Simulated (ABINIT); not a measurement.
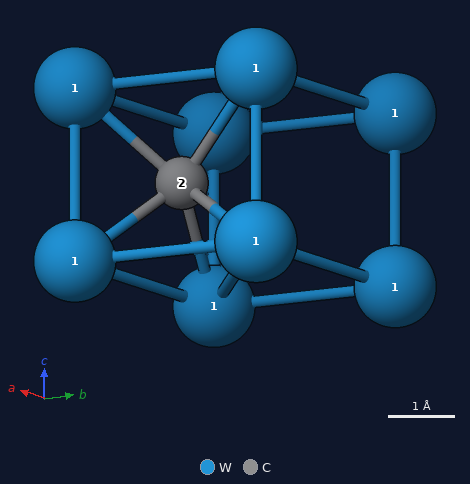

**Figure 1.** The input geometry (ball-and-stick view of the cell of the calculation, seen at an oblique angle; atoms are numbered from 1 in the order of the input).

# Positron calculation, with input and output: WC (part 1 of 2)

- system: WC (P-6m2, 2 atoms in the cell)
- method: Kohn-Sham DFT of a periodic cell, PBEsol, JTH PAW PBE v2.0, no spin polarisation (ABINIT 10.8.3)

The structure derives from an entry of the Crystallography Open Database.

### Output
```
.Version 10.8.3 of ABINIT
 DATASET    1 : space group P-6 m 2 (#187); Bravais hP (primitive hexag.)
================================================================================
 Values of the parameters that define the memory need for DATASET  1.
     intxc =       0    ionmov =       0      iscf =      17    lmnmax =      18
     lnmax =       6     mgfft =      24  mpssoang =       3    mqgrid =    3001
     natom =       2  nloc_mem =       2    nspden =       1   nspinor =       1
    nsppol =       1      nsym =      12    n1xccc =       1    ntypat =       2
    occopt =       3   xclevel =       2
       mpw =         569          nfft =       13824          nkpt =          32
 PAW method is used; the additional fine FFT grid is defined by:
   mgfftf=        32    nfftf =     30720
================================================================================
================================================================================

 DATASET    2 : space group P-6 m 2 (#187); Bravais hP (primitive hexag.)
================================================================================
 Values of the parameters that define the memory need for DATASET  2.
     intxc =       0    ionmov =       0      iscf =      17    lmnmax =      18
     lnmax =       6     mgfft =      24  mpssoang =       3    mqgrid =    3001
     natom =       2  nloc_mem =       2    nspden =       1   nspinor =       1
    nsppol =       1      nsym =      12    n1xccc =       1    ntypat =       2
    occopt =       2   xclevel =       2
       mpw =         276          nfft =       13824          nkpt =           1
 PAW method is used; the additional fine FFT grid is defined by:
   mgfftf=        32    nfftf =     30720
================================================================================
================================================================================

--------------------------------------------------------------------------------
------------- Echo of variables that govern the present computation ------------
--------------------------------------------------------------------------------
 -outvars: echo values of preprocessed input variables --------
            acell      5.4851678799E+00  5.4851678878E+00  5.3450518498E+00 Bohr
              amu      1.83850000E+02  1.20110000E+01
          chkprim           0
      chksymtnons           0
             ecut      1.90000000E+01 Hartree
           ecutsm      5.00000000E-01 Hartree
           getden1          0
           getden2          1
              ixc     -116133
      ixcpositron1          1
      ixcpositron2          3
           jdtset        1    2
           kptopt1          1
           kptopt2          0
         kptrlatt        7    0    0      0    7    0      0    0    6
          kptrlen1     3.20703111E+01
          kptrlen2     3.00000000E+01
            natom           2
            nband1         13
            nband2          1
           ndtset           2
            ngfft          24      24      24
          ngfftdg          32      32      30
             nkpt1         32
             nkpt2          1
            nstep          80
             nsym          12
           ntypat           2
           occopt1          3
           occopt2          2
        optforces1          2
        optforces2          0
        optstress1          1
        optstress2          0
        pawecutdg      3.80000000E+01 Hartree
         positron1          0
         positron2          1
           prtden1          1
           prtden2          0
        prtebands           0
           prteig           0
            prtwf           0
            rprim      1.0000000000E+00  0.0000000000E+00  0.0000000000E+00
                      -4.9999999930E-01  8.6602540420E-01  0.0000000000E+00
                       0.0000000000E+00  0.0000000000E+00  1.0000000000E+00
           shiftk1     0.00000000E+00  0.00000000E+00  0.00000000E+00
           shiftk2     5.00000000E-01  5.00000000E-01  5.00000000E-01
          spgroup         187
           toldfe1     0.00000000E+00 Hartree
           toldfe2     1.00000000E-09 Hartree
           tolsym      1.00000000E-06
           tolvrs1     1.00000000E-10
           tolvrs2     0.00000000E+00
           tsmear1     1.83746611E-03 Hartree
           tsmear2     1.00000000E-02 Hartree
            typat      1  2
           useylm           1
           xangst      0.0000000000E+00  0.0000000000E+00  0.0000000000E+00
                       1.4513129190E+00  8.3791590609E-01  1.4142398140E+00
            xcart      0.0000000000E+00  0.0000000000E+00  0.0000000000E+00
                       2.7425839399E+00  1.5834315790E+00  2.6725259249E+00
             xred      0.0000000000E+00  0.0000000000E+00  0.0000000000E+00
                       6.6666666667E-01  3.3333333333E-01  5.0000000000E-01
            znucl       74.00000    6.00000

================================================================================

 chkinp: Checking input parameters for consistency, jdtset=   1.

 chkinp: Checking input parameters for consistency, jdtset=   2.

================================================================================
== DATASET  1 ==================================================================

--- !DatasetInfo
iteration_state: {dtset: 1, }
dimensions: {natom: 2, nkpt: 32, mband: 13, nsppol: 1, nspinor: 1, nspden: 1, mpw: 569, }
cutoff_energies: {ecut:  19.0, pawecutdg:  38.0, }
electrons: {nelect:   1.80000000E+01, charge:   0.00000000E+00, occopt:   3.00000000E+00, tsmear:   1.83746611E-03, }
meta: {optdriver: 0, ionmov: 0, optcell: 0, iscf: 17, paral_kgb: 0, }
...

 Real(R)+Recip(G) space primitive vectors, cartesian coordinates (Bohr,Bohr^-1):
 R(1)=  5.4851679  0.0000000  0.0000000  G(1)=  0.1823098  0.1052566  0.0000000
 R(2)= -2.7425839  4.7502947  0.0000000  G(2)=  0.0000000  0.2105133  0.0000000
 R(3)=  0.0000000  0.0000000  5.3450518  G(3)=  0.0000000  0.0000000  0.1870889
 Unit cell volume ucvol=  1.3927155E+02 bohr^3
 Angles (23,13,12)=  9.00000000E+01  9.00000000E+01  1.20000000E+02 degrees

 Coarse grid specifications (used for wave-functions):

 getcut: wavevector=  0.0000  0.0000  0.0000  ngfft=  24  24  24
         ecut(hartree)=     19.000   => boxcut(ratio)=   2.22987

 getcut : COMMENT -
  Note that boxcut > 2.2 ; recall that boxcut=Gcut(box)/Gcut(sphere) = 2
  is sufficient for exact treatment of convolution.
  Such a large boxcut is a waste : you could raise ecut
  e.g. ecut=   23.618504 Hartrees makes boxcut=2

 Fine grid specifications (used for densities):

 getcut: wavevector=  0.0000  0.0000  0.0000  ngfft=  32  32  30
         ecut(hartree)=     38.000   => boxcut(ratio)=   2.02261

--- Pseudopotential description ------------------------------------------------
- pspini: atom type   1  psp file is ./W.GGA_PBE-JTH.xml
 Pseudopotential format is: paw10
 basis_size (lnmax)=  6 (lmn_size= 18), orbitals=   0   0   1   1   2   2
 Spheres core radius: rc_sph= 2.41188978
 Shapefunction is BESSEL type: shapef(r,l)=aa(1,l)*jl(q(1,l)*r)+aa(2,l)*jl(q(2,l)*r)
 Radius for shape functions =  2.10354610
 Compensation charge density is not taken into account in XC energy/potential

- pspini: atom type   2  psp file is ./C.GGA_PBE-JTH.xml
 Pseudopotential format is: paw10
 basis_size (lnmax)=  4 (lmn_size=  8), orbitals=   0   0   1   1
 Spheres core radius: rc_sph= 1.50736703
 Shapefunction is SIN type: shapef(r)=[sin(pi*r/rshp)/(pi*r/rshp)]**2
 Radius for shape functions =  1.30052589
 Compensation charge density is not taken into account in XC energy/potential

   9.26042540E+02                                ecore*ucvol(ha*bohr**3)
--------------------------------------------------------------------------------

================================================================================

--- !BeginCycle
iteration_state: {dtset: 1, }
solver: {iscf: 17, nstep: 80, nline: 4, wfoptalg: 10, }
tolerances: {tolvrs: 1.00E-10, }
...

     iter   Etot(hartree)      deltaE(h)  residm     nres2
 ETOT  1  -72.223453964089    -7.222E+01 9.244E+00 5.962E+00
 ETOT  2  -74.886214676228    -2.663E+00 7.955E-02 1.037E+01
 ETOT  3  -74.848628904758     3.759E-02 2.779E-02 2.065E+00
 ETOT  4  -74.843204838479     5.424E-03 2.022E-03 5.385E-01
 ETOT  5  -74.840920710415     2.284E-03 1.125E-03 2.463E-02
 ETOT  6  -74.841136882577    -2.162E-04 8.902E-04 1.215E-03
 ETOT  7  -74.841158433423    -2.155E-05 6.042E-05 1.922E-03
 ETOT  8  -74.841151116795     7.317E-06 1.635E-04 1.056E-05
 ETOT  9  -74.841151632269    -5.155E-07 2.160E-05 1.977E-05
 ETOT 10  -74.841151548279     8.399E-08 2.134E-05 3.247E-07
 ETOT 11  -74.841151552798    -4.519E-09 1.563E-05 6.878E-09
 ETOT 12  -74.841151552969    -1.708E-10 5.560E-06 6.296E-09
 ETOT 13  -74.841151552953     1.580E-11 1.177E-05 6.460E-10
 ETOT 14  -74.841151552956    -2.942E-12 4.364E-06 7.423E-11

 At SCF step   14       nres2   =  7.42E-11 < tolvrs=  1.00E-10 =>converged.

 Cartesian components of stress tensor (hartree/bohr^3)
  sigma(1 1)= -2.02542026E-05  sigma(3 2)=  0.00000000E+00
  sigma(2 2)= -2.02543858E-05  sigma(3 1)=  0.00000000E+00
  sigma(3 3)= -1.03518006E-05  sigma(2 1)=  1.10893018E-12

--- !ResultsGS
iteration_state: {dtset: 1, }
comment   : Summary of ground state results
lattice_vectors:
- [  5.4851679,   0.0000000,   0.0000000, ]
- [ -2.7425839,   4.7502947,   0.0000000, ]
- [  0.0000000,   0.0000000,   5.3450518, ]
lattice_lengths: [   5.48517,    5.48517,    5.34505, ]
lattice_angles: [ 90.000,  90.000, 120.000, ] # degrees, (23, 13, 12)
lattice_volume:   1.3927155E+02
convergence: {deltae: -2.942E-12, res2:  7.423E-11, residm:  4.364E-06, diffor: null, }
etotal    :  -7.48411516E+01
entropy   :   0.00000000E+00
fermie    :   3.67305517E-01
cartesian_stress_tensor: # hartree/bohr^3
- [ -2.02542026E-05,   1.10893018E-12,   0.00000000E+00, ]
- [  1.10893018E-12,  -2.02543858E-05,   0.00000000E+00, ]
- [  0.00000000E+00,   0.00000000E+00,  -1.03518006E-05, ]
pressure_GPa:   4.9879E-01
xred      :
- [  0.0000E+00,   0.0000E+00,   0.0000E+00,  W]
- [  6.6667E-01,   3.3333E-01,   5.0000E-01,  C]
cartesian_forces: # hartree/bohr
- [ -2.51338589E-26,  -1.45110402E-26,  -0.00000000E+00, ]
- [  2.51338589E-26,   1.45110402E-26,  -0.00000000E+00, ]
force_length_stats: {min:   2.90220804E-26, max:   2.90220804E-26, mean:   2.90220804E-26, }
...

 Integrated electronic density in atomic spheres:
 ------------------------------------------------
 Atom  Sphere_radius  Integrated_density
    1        2.41189         11.88728395
    2        1.50737          2.46632373

================================================================================

 ----iterations are completed or convergence reached----

 Mean square residual over all n,k,spin=   16.248E-09; max=  43.644E-07
 reduced coordinates (array xred) for    2 atoms
       0.000000000000      0.000000000000      0.000000000000
       0.666666666667      0.333333333333      0.500000000000
 rms dE/dt=  1.1257E-25; max dE/dt=  0.0000E+00; dE/dt below (all hartree)
    1       0.000000000000      0.000000000000      0.000000000000
    2      -0.000000000000      0.000000000000      0.000000000000

 cartesian coordinates (angstrom) at end:
    1      0.00000000000000     0.00000000000000     0.00000000000000
    2      1.45131291900604     0.83791590608664     1.41423981404511

 cartesian forces (hartree/bohr) at end:
    1     -0.00000000000000    -0.00000000000000    -0.00000000000000
    2      0.00000000000000     0.00000000000000    -0.00000000000000
 frms,max,avg= 1.6755906E-26 2.5133859E-26   0.000E+00  0.000E+00  0.000E+00 h/b

 cartesian forces (eV/Angstrom) at end:
    1     -0.00000000000000    -0.00000000000000    -0.00000000000000
    2      0.00000000000000     0.00000000000000    -0.00000000000000
 frms,max,avg= 8.6162333E-25 1.2924350E-24   0.000E+00  0.000E+00  0.000E+00 e/A
 length scales=  5.485167879900  5.485167887800  5.345051849800 bohr
              =  2.902625838051  2.902625842232  2.828479628090 angstroms
 Fermi (or HOMO) energy (hartree) =   0.36731   Average Vxc (hartree)=  -0.50360
 Eigenvalues (hartree) for nkpt=  32  k points:
 kpt#   1, nband= 13, wtk=  0.00340, kpt=  0.0000  0.0000  0.0000 (reduced coord)
  -2.35452   -1.03084   -1.02648   -1.02648   -0.16856    0.20314    0.23995    0.23995
   0.36852    0.48283    0.48283    0.57283    0.57283
      occupation numbers for kpt#   1
   2.00000    2.00000    2.00000    2.00000    2.00000    2.00000    2.00000    2.00000
   0.68054    0.00000    0.00000    0.00000    0.00000
 prteigrs : prtvol=0 or 1, do not print more k-points.

--- !EnergyTerms
iteration_state     : {dtset: 1, }
comment             : Components of total free energy in Hartree
kinetic             :  1.01222099977659E+01
hartree             :  1.06642277133859E+01
xc                  : -9.76819838478093E+00
Ewald energy        : -6.61315482952536E+01
psp_core            :  6.64918680000214E+00
local_psp           : -3.05113879098802E+01
PAW spherical_terms :  4.13450463350839E+00
internal            : -7.48410054452524E+01
'-kT*entropy'       : -1.42361918030670E-04
total_energy        : -7.48411478071704E+01
total_energy_eV     : -2.03653138007347E+03
...
```

The command was `abinit run.abi > log 2>&1`.
